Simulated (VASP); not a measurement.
# Bands of AlFe along high-symmetry lines by spin

AlFe, cubic, space group Pm3̄m (No. 221), a = 2.818 Å. An LDA calculation by VASP (8 × 8 × 8 k-points). The cell of 2 atoms carries a moment of 0.73 μB. Zero is the Fermi level, the same for both spins.

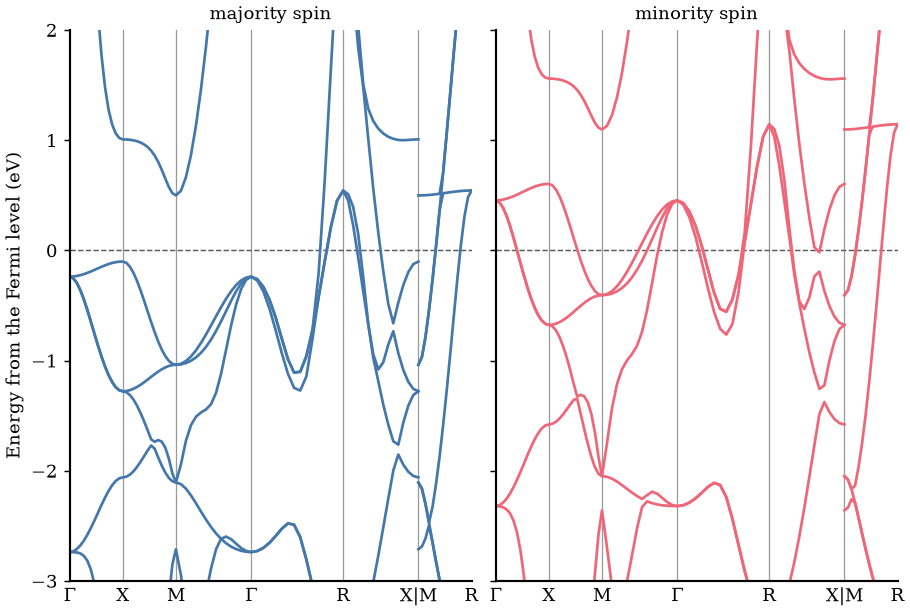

Three majority bands cross the Fermi level. Three minority bands cross the Fermi level. The bands are those of this one magnetic state; whether another order of the moments lies lower isn't tested here.

Measured cost: 21 s on 1 MPI rank of Intel Xeon Platinum 8488C (Sapphire Rapids), shared host (VASP, SCF and bands, LDA, spin-polarised, AlFe, 2 atoms, k-mesh 8×8×8, cutoff 400 eV).
